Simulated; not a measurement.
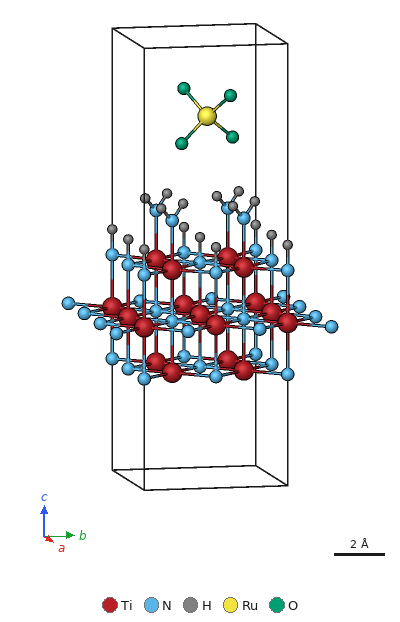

Fig. 1: The starting structure (ball-and-stick view of the cell of the calculation, with the vacuum cut short, seen slightly off an axis; bonded neighbours outside the cell are drawn too). An atom can appear more than once, as a periodic image.

**Run report: Ti12RuH12N16O4, geometry relaxation (part 1 of 4)**

Ti12RuH12N16O4 (slab, 45 atoms in the cell), computed with DFT PBE+D3(BJ), scalar-relativistic, plane waves, PAW, no spin polarisation.

The structure derives from an entry of the Crystallography Open Database. The input holds or restrains some coordinates. Forces given for the steps count only the free coordinates. It belongs to a series of runs on one base structure; here: 1 RuO4 a cell, flat, over a hollow H-H-H site.

## Input
```yaml
crystal:
  lattice:
    - [5.9476498272, 0.0, 0.0]
    - [0.0, 5.9476498272, 0.0]
    - [0.0, 0.0, 27.0105449228]
  atoms:
    - { symbol: Ti, position: [0.25, 0.25, 0.2961806222] }
    - { symbol: Ti, position: [0.25, 0.75, 0.2961806222] }
    - { symbol: Ti, position: [0.75, 0.25, 0.2961806222] }
    - { symbol: Ti, position: [0.75, 0.75, 0.2961806222] }
    - { symbol: "N", position: [0.5, 0.5, 0.2961806222] }
    - { symbol: "N", position: [0.5, 0.0, 0.2961806222] }
    - { symbol: "N", position: [0.0, 0.5, 0.2961806222] }
    - { symbol: "N", position: [0.0, 0.0, 0.2961806222] }
    - { symbol: Ti, position: [0.5, 0.5, 0.3740321342] }
    - { symbol: Ti, position: [0.5, 0.0, 0.3740321342] }
    - { symbol: Ti, position: [0.0, 0.5, 0.3740321342] }
    - { symbol: Ti, position: [0.0, 0.0, 0.3740321342] }
    - { symbol: "N", position: [0.75, 0.75, 0.3740321342] }
    - { symbol: "N", position: [0.75, 0.25, 0.3740321342] }
    - { symbol: "N", position: [0.25, 0.75, 0.3740321342] }
    - { symbol: "N", position: [0.25, 0.25, 0.3740321342] }
    - { symbol: Ti, position: [0.75, 0.75, 0.4518325018] }
    - { symbol: Ti, position: [0.75, 0.25, 0.4518325018] }
    - { symbol: Ti, position: [0.25, 0.75, 0.4518325018] }
    - { symbol: Ti, position: [0.25, 0.25, 0.4518325018] }
    - { symbol: "N", position: [0.0, 0.0, 0.4535786456] }
    - { symbol: "N", position: [0.0, 0.5, 0.4535786456] }
    - { symbol: "N", position: [0.5, 0.0, 0.4535786456] }
    - { symbol: "N", position: [0.5, 0.5, 0.4535786456] }
    - { symbol: "N", position: [0.75, 0.75, 0.5264808289] }
    - { symbol: "N", position: [0.75, 0.25, 0.5264808289] }
    - { symbol: "N", position: [0.25, 0.75, 0.5264808289] }
    - { symbol: "N", position: [0.25, 0.25, 0.5264808289] }
    - { symbol: H, position: [0.6515719236, 0.8483149807, 0.5484493302] }
    - { symbol: H, position: [0.6515719236, 0.3483149807, 0.5484493302] }
    - { symbol: H, position: [0.1515719236, 0.8483149807, 0.5484493302] }
    - { symbol: H, position: [0.1515719236, 0.3483149807, 0.5484493302] }
    - { symbol: H, position: [0.8484280764, 0.6516850193, 0.5484493302] }
    - { symbol: H, position: [0.8484280764, 0.1516850193, 0.5484493302] }
    - { symbol: H, position: [0.3484280764, 0.6516850193, 0.5484493302] }
    - { symbol: H, position: [0.3484280764, 0.1516850193, 0.5484493302] }
    - { symbol: H, position: [0.0, 0.0, 0.4920143014] }
    - { symbol: H, position: [0.0, 0.5, 0.4920143014] }
    - { symbol: H, position: [0.5, 0.0, 0.4920143014] }
    - { symbol: H, position: [0.5, 0.5, 0.4920143014] }
    - { symbol: Ru, position: [0.3323728776, 0.5873453196, 0.6694131986] }
    - { symbol: O, position: [0.4494760255, 0.3838950064, 0.6328608076] }
    - { symbol: O, position: [0.5358185877, 0.7044646385, 0.7059618874] }
    - { symbol: O, position: [0.1289063934, 0.4702375687, 0.7059618874] }
    - { symbol: O, position: [0.2152535586, 0.7907910298, 0.6328608076] }
basis:
  ecutwfc: 420
kpoints:
  mp_grid: { grid: [3, 3, 1] }
hamiltonian:
  xc: pbe
  dispersion: d3bj
scf:
  occupations: { method: gaussian, width: 0.1 }
output:
  forces: true
  eigenvalues: true
  write_density: true
  write_potential: true
  elf: true
  volumetric_format: npy
relax:
  adjacent_minimum: "off"
  f_tol: 0.04
  max_steps: 100
  constraints: [{ sites: [0, 1, 2, 3, 4, 5, 6, 7, 8, 9, 10, 11, 12, 13, 14, 15] }]
efield:
  axis: 3
  dipole_correction: true
  ramp_width: 0.04
```

Hardware: 8 threads of Intel Xeon (Granite Rapids), 32 GiB of memory available, shared host.

Command:
```bash
dft run input.yaml --threads 8 --pin off --max-ram 20480MiB --backend cpu --events-out ev --progress --plain --runs-dir out
```

## Output
```
Engine: dft, x86_64-unknown-linux-gnu
Pseudopotentials: kind: paw
Pseudopotential: Ti, paw, valence charge 12, recommended cutoff 420 eV (normal), Ti.paw
Pseudopotential: N, paw, valence charge 5, recommended cutoff 420 eV (normal), N.paw
Pseudopotential: H, paw, valence charge 1, recommended cutoff 420 eV (normal), H.paw
Pseudopotential: Ru, paw, valence charge 16, recommended cutoff 420 eV (normal), Ru.paw
Pseudopotential: O, paw, valence charge 6, recommended cutoff 420 eV (normal), O.paw
Functional definition: PBE
  parameter kappa = 0.804
  parameter beta = 0.06672455060314922
  exchange = pbe_x(kappa = kappa, mu = beta*pi^2/3)
  correlation = pbe_c(beta = beta)
Crystal: 45 atoms, lattice volume = 955.486 Å³
Basis set: ecut = 420 eV, 18595 PW (Γ), exchange–correlation on 80×80×384 points (8 copies of the dense FFT grid, shifted against one another)
Bands: 183, of which v1, the nominal top of the filled ones, is band 138 counted from 1 (137 counted from 0)
Symmetry: 1 space group operations
Space group: P1 (ITA 1), of the structure as read, at distance tolerance 9.8e-5 Å
k-points: 5 of 9 (time reversal used)
Non-local potential: Ti, projectors of the file, l = 0: 3, l = 1: 2, l = 2: 3, l = 3: 1
Non-local potential: N, projectors of the file, l = 0: 2, l = 1: 2, l = 2: 1
Non-local potential: H, projectors of the file, l = 0: 2, l = 1: 1
Non-local potential: Ru, projectors of the file, l = 0: 3, l = 1: 2, l = 2: 2, l = 3: 1
Non-local potential: O, projectors of the file, l = 0: 2, l = 1: 2, l = 2: 1
PAW form: soft (Blöchl's): semilocal exchange-correlation on the pseudo side does not see the compensation charge
PAW one-centre angular grid: Ti, 590 points (default); XC on 64 Gauss nodes
PAW one-centre angular grid: N, 110 points (default); XC on 64 Gauss nodes
PAW one-centre angular grid: H, 110 points (default); XC on 64 Gauss nodes
PAW one-centre angular grid: Ru, 590 points (default); XC on 64 Gauss nodes
PAW one-centre angular grid: O, 110 points (default); XC on 64 Gauss nodes
Initial density: superposition of atomic densities (neutral atoms: chi_scale 0, normalization atom), corrected by the library's trained network
Initial wavefunctions: pseudopotential atomic-orbital guess
Functional: x = pbe(κ = 0.804, μ = 0.2195149727645171), c = pbe(β = 0.06672455060314922)
SCF iter   1: F=—  HF=-44519.154425 eV  |F-HF|=—  |Δ(HF+E_count)|=         —  Δρ=1.04e-2  dr2=4.32e0  ethr=1.77e-3  p=-0.698 e·Å  D=-1.32e-1 V/Å  ΔV_dip=3.57 eV  dr2_dipole=1.15e0  V_vac-E_F(+/−)=6.25/2.69 eV  ⟨swp⟩=7.4  Hψ=4232  notcnv=0
efield: sawtooth ramp at fractional position 0.9811 (placed from the atoms, in the widest stretch of the axis that holds none; the zero of the levels goes with the place), width 0.0400; the density the first Hamiltonian is built on has a dipole p = -0.698 e·Å; the dipole correction subtracts the counter field D = -1.32e-1 V/Å, which shifts the + side's vacuum level by +3.57 eV against the − side's; the planar-averaged density in the ramp window peaks in size at 1.8e-5 e/Å³
preconditioner: auto → LDOS  [insulator: Δε(μ)=0.126 eV  Ē_g=9.197 eV  σ=0.100 eV  W_gap=0.57  n_scr=166 (ndim 8)  ℏωp=15.8 eV  f_vac=0.568  D(μ)=11.15/eV (n_scr^D=48)  ε∞_Penn≈3.9  β→1.0]
SCF iter   2: F=—  HF=-44549.757376 eV  |F-HF|=—  |Δ(HF+E_count)|=    3.06e1  Δρ=1.11e-1  dr2=1.17e3  ethr=1.56e-3  p=-0.014 e·Å  D=-2.56e-3 V/Å  ΔV_dip=0.07 eV  dr2_dipole=5.60e2  V_vac-E_F(+/−)=3.82/3.75 eV  ⟨swp⟩=4.0  Hψ=2198  notcnv=0  defer=149  recentre
SCF iter   3: F=—  HF=-44519.143450 eV  |F-HF|=—  |Δ(HF+E_count)|=    3.06e1  Δρ=8.32e-3  dr2=3.18e0  ethr=1.56e-3  p=-0.756 e·Å  D=-1.43e-1 V/Å  ΔV_dip=3.87 eV  dr2_dipole=1.19e0  V_vac-E_F(+/−)=6.53/2.66 eV  ⟨swp⟩=3.2  Hψ=1963  notcnv=0  defer=52
SCF iter   4: F=—  HF=-44519.052704 eV  |F-HF|=—  |Δ(HF+E_count)|=   9.07e-2  Δρ=7.11e-3  dr2=2.66e0  ethr=1.15e-3  p=-0.740 e·Å  D=-1.40e-1 V/Å  ΔV_dip=3.79 eV  dr2_dipole=1.04e0  V_vac-E_F(+/−)=6.42/2.64 eV  ⟨swp⟩=3.4  Hψ=1105  notcnv=0  defer=29
SCF iter   5: F=—  HF=-44518.981570 eV  |F-HF|=—  |Δ(HF+E_count)|=   7.11e-2  Δρ=5.60e-3  dr2=2.04e0  ethr=9.65e-4  p=-0.739 e·Å  D=-1.40e-1 V/Å  ΔV_dip=3.78 eV  dr2_dipole=9.56e-1  V_vac-E_F(+/−)=6.39/2.61 eV  ⟨swp⟩=1.0  Hψ=747  notcnv=0  defer=32
SCF iter   6: F=—  HF=-44518.935012 eV  |F-HF|=—  |Δ(HF+E_count)|=   4.66e-2  Δρ=4.28e-3  dr2=1.54e0  ethr=7.41e-4  p=-0.754 e·Å  D=-1.43e-1 V/Å  ΔV_dip=3.86 eV  dr2_dipole=8.49e-1  V_vac-E_F(+/−)=6.42/2.57 eV  ⟨swp⟩=1.8  Hψ=923  notcnv=0  defer=32
SCF iter   7: F=—  HF=-44518.929009 eV  |F-HF|=—  |Δ(HF+E_count)|=   6.00e-3  Δρ=4.16e-3  dr2=1.59e0  ethr=5.57e-4  p=-0.761 e·Å  D=-1.44e-1 V/Å  ΔV_dip=3.89 eV  dr2_dipole=7.79e-1  V_vac-E_F(+/−)=6.42/2.52 eV  ⟨swp⟩=1.2  Hψ=1057  notcnv=0  defer=117
SCF iter   8: F=—  HF=-44518.928285 eV  |F-HF|=—  |Δ(HF+E_count)|=   7.25e-4  Δρ=4.00e-3  dr2=1.58e0  ethr=5.57e-4  p=-0.758 e·Å  D=-1.44e-1 V/Å  ΔV_dip=3.88 eV  dr2_dipole=7.94e-1  V_vac-E_F(+/−)=6.40/2.53 eV  ⟨swp⟩=1.0  Hψ=752  notcnv=0  defer=117
SCF iter   9: F=—  HF=-44518.892255 eV  |F-HF|=—  |Δ(HF+E_count)|=   3.60e-2  Δρ=3.75e-3  dr2=1.49e0  ethr=5.57e-4  p=-0.740 e·Å  D=-1.40e-1 V/Å  ΔV_dip=3.78 eV  dr2_dipole=7.95e-1  V_vac-E_F(+/−)=6.29/2.50 eV  ⟨swp⟩=1.0  Hψ=752  notcnv=0  defer=117
SCF iter  10: F=—  HF=-44518.846054 eV  |F-HF|=—  |Δ(HF+E_count)|=   4.62e-2  Δρ=3.85e-3  dr2=1.32e0  ethr=5.41e-4  p=-0.719 e·Å  D=-1.36e-1 V/Å  ΔV_dip=3.68 eV  dr2_dipole=6.79e-1  V_vac-E_F(+/−)=6.17/2.50 eV  ⟨swp⟩=1.0  Hψ=752  notcnv=0  defer=117
SCF iter  11: F=—  HF=-44518.821324 eV  |F-HF|=—  |Δ(HF+E_count)|=   2.47e-2  Δρ=4.73e-3  dr2=5.38e-1  ethr=4.79e-4  p=-0.682 e·Å  D=-1.29e-1 V/Å  ΔV_dip=3.49 eV  dr2_dipole=1.75e-1  V_vac-E_F(+/−)=6.03/2.54 eV  ⟨swp⟩=1.2  Hψ=1058  notcnv=0  defer=122
SCF iter  12: F=—  HF=-44518.866687 eV  |F-HF|=—  |Δ(HF+E_count)|=   4.54e-2  Δρ=3.63e-3  dr2=1.43e0  ethr=1.95e-4  p=-0.725 e·Å  D=-1.37e-1 V/Å  ΔV_dip=3.71 eV  dr2_dipole=7.45e-1  V_vac-E_F(+/−)=6.22/2.51 eV  ⟨swp⟩=1.8  Hψ=765  notcnv=0  defer=122  recentre
SCF iter  13: F=—  HF=-44518.869179 eV  |F-HF|=—  |Δ(HF+E_count)|=   2.49e-3  Δρ=3.39e-3  dr2=1.37e0  ethr=1.95e-4  p=-0.726 e·Å  D=-1.37e-1 V/Å  ΔV_dip=3.71 eV  dr2_dipole=7.08e-1  V_vac-E_F(+/−)=6.22/2.51 eV  ⟨swp⟩=1.0  Hψ=1055  notcnv=0  defer=96
SCF iter  14: F=—  HF=-44518.840487 eV  |F-HF|=—  |Δ(HF+E_count)|=   2.87e-2  Δρ=3.10e-3  dr2=1.17e0  ethr=1.95e-4  p=-0.718 e·Å  D=-1.36e-1 V/Å  ΔV_dip=3.67 eV  dr2_dipole=5.62e-1  V_vac-E_F(+/−)=6.13/2.45 eV  ⟨swp⟩=1.2  Hψ=756  notcnv=0  defer=96
SCF iter  15: F=—  HF=-44518.810826 eV  |F-HF|=—  |Δ(HF+E_count)|=   2.97e-2  Δρ=2.60e-3  dr2=6.47e-1  ethr=1.95e-4  p=-0.713 e·Å  D=-1.35e-1 V/Å  ΔV_dip=3.65 eV  dr2_dipole=3.28e-1  V_vac-E_F(+/−)=6.03/2.38 eV  ⟨swp⟩=1.0  Hψ=755  notcnv=0  defer=96
SCF iter  16: F=—  HF=-44518.801928 eV  |F-HF|=—  |Δ(HF+E_count)|=   8.90e-3  Δρ=1.52e-3  dr2=2.24e-1  ethr=1.95e-4  p=-0.708 e·Å  D=-1.34e-1 V/Å  ΔV_dip=3.62 eV  dr2_dipole=1.10e-1  V_vac-E_F(+/−)=5.98/2.36 eV  ⟨swp⟩=1.2  Hψ=1056  notcnv=0  defer=113
SCF iter  17: F=—  HF=-44518.804749 eV  |F-HF|=—  |Δ(HF+E_count)|=   2.82e-3  Δρ=3.06e-3  dr2=8.30e-1  ethr=8.12e-5  p=-0.698 e·Å  D=-1.32e-1 V/Å  ΔV_dip=3.57 eV  dr2_dipole=4.44e-1  V_vac-E_F(+/−)=5.93/2.36 eV  ⟨swp⟩=1.8  Hψ=897  notcnv=0  defer=113  recentre
SCF iter  18: F=—  HF=-44518.800396 eV  |F-HF|=—  |Δ(HF+E_count)|=   4.35e-3  Δρ=1.33e-3  dr2=1.69e-1  ethr=8.12e-5  p=-0.713 e·Å  D=-1.35e-1 V/Å  ΔV_dip=3.65 eV  dr2_dipole=8.70e-2  V_vac-E_F(+/−)=5.97/2.32 eV  ⟨swp⟩=1.2  Hψ=754  notcnv=0  defer=113
SCF iter  19: F=—  HF=-44518.798371 eV  |F-HF|=—  |Δ(HF+E_count)|=   2.03e-3  Δρ=1.52e-4  dr2=1.92e-3  ethr=6.13e-5  p=-0.710 e·Å  D=-1.34e-1 V/Å  ΔV_dip=3.63 eV  dr2_dipole=8.85e-4  V_vac-E_F(+/−)=5.95/2.32 eV  ⟨swp⟩=1.6  Hψ=941  notcnv=0  defer=114
SCF iter  20: F=—  HF=-44518.798657 eV  |F-HF|=—  |Δ(HF+E_count)|=   2.86e-4  Δρ=1.18e-4  dr2=1.15e-3  ethr=6.97e-7  p=-0.711 e·Å  D=-1.35e-1 V/Å  ΔV_dip=3.64 eV  dr2_dipole=5.84e-4  V_vac-E_F(+/−)=5.95/2.31 eV  ⟨swp⟩=1.8  Hψ=1255  notcnv=0  defer=117
SCF iter  21: F=—  HF=-44518.798651 eV  |F-HF|=—  |Δ(HF+E_count)|=   5.99e-6  Δρ=4.65e-5  dr2=1.84e-4  ethr=4.18e-7  p=-0.711 e·Å  D=-1.35e-1 V/Å  ΔV_dip=3.64 eV  dr2_dipole=9.42e-5  V_vac-E_F(+/−)=5.95/2.31 eV  ⟨swp⟩=1.0  Hψ=753  notcnv=0  defer=117
SCF iter  22: F=-44518.798649 eV  HF=-44518.798651 eV  |F-HF|=1.63e-6  |Δ(HF+E_count)|=   2.89e-7  Δρ=9.99e-6  dr2=1.85e-6  ethr=1.45e-8  p=-0.711 e·Å  D=-1.35e-1 V/Å  ΔV_dip=3.64 eV  dr2_dipole=4.81e-7  V_vac-E_F(+/−)=5.95/2.31 eV  ⟨swp⟩=21.2  Hψ=9258  notcnv=0
SCF 1 converged in 22 iterations: F = -44518.798649 eV  dr2 = 1.85e-6
  greatest PAW one-centre occupation: 0.999 electrons in one spin orbital (limit 2), on the Ti atom at site 17 (counted from 0), in its partial waves of l = 0
relax step   1: F+E_penalty+E_count = -44518.79864932 eV  Δ(F+E_penalty+E_count) = +0.000e0 eV  max|allowed force component| = 1.024e0 eV/Å  Δτ_max = 0.0000 Å  (22 SCF iters, dr2 threshold 4.00e-5 eV, accepted)
Initial density: handed on by an earlier stage of this run
Initial wavefunctions: those handed on with the density
iter 1 solved again at ethr=2.13e-4 eV; its pass at ethr=3.10e-3 eV (dr2=5.89e-1 eV) is discarded
SCF iter   1: F=—  HF=-44518.917901 eV  |F-HF|=—  |Δ(HF+E_count)|=         —  Δρ=5.69e-3  dr2=8.34e-1  ethr=2.13e-4  p=-0.711 e·Å  D=-1.35e-1 V/Å  ΔV_dip=3.64 eV  dr2_dipole=2.92e-1  V_vac-E_F(+/−)=5.96/2.32 eV  ⟨swp⟩=2.0  Hψ=3018  notcnv=0  defer=83
efield: sawtooth ramp at fractional position 0.9811 (handed on by an earlier solve), width 0.0400; the density the first Hamiltonian is built on has a dipole p = -0.711 e·Å; the dipole correction subtracts the counter field D = -1.35e-1 V/Å, which shifts the + side's vacuum level by +3.64 eV against the − side's; the planar-averaged density in the ramp window peaks in size at 6.2e-6 e/Å³
eigensolver tolerance schedule calibrated: the retry pair's looser diagonalisation under-reported the residual by θ = 0.29 (0.25/decade); ethr = c·dr2/N_el runs at the constant in force after the calibration composes with the one it found (an armed cap, an earlier calibration), c = 1.6e-2
preconditioner: auto → LDOS  [metal: Δε(μ)=0.051 eV  Ē_g=9.197 eV  σ=0.100 eV  W_gap=0.28  n_scr=166 (ndim 8)  ℏωp=15.8 eV  f_vac=0.570  D(μ)=23.32/eV (n_scr^D=130)  β→1.0]
SCF iter   2: F=—  HF=-44518.864691 eV  |F-HF|=—  |Δ(HF+E_count)|=   5.32e-2  Δρ=2.20e-3  dr2=6.10e-2  ethr=4.73e-5  p=-0.713 e·Å  D=-1.35e-1 V/Å  ΔV_dip=3.65 eV  dr2_dipole=1.19e-2  V_vac-E_F(+/−)=5.95/2.30 eV  ⟨swp⟩=3.0  Hψ=1531  notcnv=0  defer=83
SCF iter   3: F=—  HF=-44518.870459 eV  |F-HF|=—  |Δ(HF+E_count)|=   5.77e-3  Δρ=1.18e-3  dr2=1.23e-2  ethr=3.46e-6  p=-0.711 e·Å  D=-1.35e-1 V/Å  ΔV_dip=3.64 eV  dr2_dipole=1.25e-6  V_vac-E_F(+/−)=5.94/2.30 eV  ⟨swp⟩=3.0  Hψ=1883  notcnv=0  defer=83
SCF iter   4: F=—  HF=-44518.868123 eV  |F-HF|=—  |Δ(HF+E_count)|=   2.34e-3  Δρ=5.03e-4  dr2=3.60e-3  ethr=6.98e-7  p=-0.711 e·Å  D=-1.35e-1 V/Å  ΔV_dip=3.63 eV  dr2_dipole=7.72e-5  V_vac-E_F(+/−)=5.94/2.30 eV  ⟨swp⟩=3.0  Hψ=2018  notcnv=0  defer=88
SCF iter   5: F=—  HF=-44518.868199 eV  |F-HF|=—  |Δ(HF+E_count)|=   7.65e-5  Δρ=3.33e-4  dr2=1.37e-3  ethr=2.04e-7  p=-0.710 e·Å  D=-1.34e-1 V/Å  ΔV_dip=3.63 eV  dr2_dipole=9.81e-6  V_vac-E_F(+/−)=5.93/2.30 eV  ⟨swp⟩=2.8  Hψ=1487  notcnv=0  defer=88
SCF iter   6: F=—  HF=-44518.868187 eV  |F-HF|=—  |Δ(HF+E_count)|=   1.25e-5  Δρ=1.84e-4  dr2=4.25e-4  ethr=7.77e-8  p=-0.709 e·Å  D=-1.34e-1 V/Å  ΔV_dip=3.63 eV  dr2_dipole=1.34e-5  V_vac-E_F(+/−)=5.93/2.30 eV  ⟨swp⟩=3.0  Hψ=1466  notcnv=0  defer=88
SCF iter   7: F=—  HF=-44518.868176 eV  |F-HF|=—  |Δ(HF+E_count)|=   1.05e-5  Δρ=7.86e-5  dr2=1.01e-4  ethr=2.41e-8  p=-0.709 e·Å  D=-1.34e-1 V/Å  ΔV_dip=3.62 eV  dr2_dipole=2.31e-5  V_vac-E_F(+/−)=5.93/2.30 eV  ⟨swp⟩=3.0  Hψ=1490  notcnv=0  defer=88
SCF iter   8: F=—  HF=-44518.868291 eV  |F-HF|=—  |Δ(HF+E_count)|=   1.14e-4  Δρ=3.67e-5  dr2=1.33e-5  ethr=5.72e-9  p=-0.709 e·Å  D=-1.34e-1 V/Å  ΔV_dip=3.62 eV  dr2_dipole=1.65e-9  V_vac-E_F(+/−)=5.93/2.30 eV  ⟨swp⟩=3.0  Hψ=1609  notcnv=0  defer=88
SCF iter   9: F=-44518.868294 eV  HF=-44518.868293 eV  |F-HF|=9.86e-7  |Δ(HF+E_count)|=   1.95e-6  Δρ=2.52e-5  dr2=6.91e-6  ethr=7.57e-10  p=-0.709 e·Å  D=-1.34e-1 V/Å  ΔV_dip=3.62 eV  dr2_dipole=9.58e-11  V_vac-E_F(+/−)=5.93/2.30 eV  ⟨swp⟩=21.4  Hψ=8957  notcnv=0
SCF 2 converged in 9 iterations: F = -44518.868294 eV  dr2 = 6.91e-6
[... from here on the iterations of each SCF are left out, up to the last one ...]
relax step   2: F+E_penalty+E_count = -44518.86829352 eV  Δ(F+E_penalty+E_count) = -6.964e-2 eV  max|allowed force component| = 3.556e-1 eV/Å  Δτ_max = 0.1911 Å  (9 SCF iters, dr2 threshold 6.55e-5 eV, accepted)
[... from here on the SCF iterations and repeated set-up lines of each step are left out, up to the last step ...]
SCF 3 converged in 11 iterations: F = -44518.908538 eV  dr2 = 1.76e-6
```

Timing: the PBE+D3(BJ) relaxation behind this (45 atoms in its input) took 4.2 min (wall time) on 8 threads of Intel Xeon 6975P-C (Granite Rapids). The machine was shared, so the time is rough. The program was a development build.
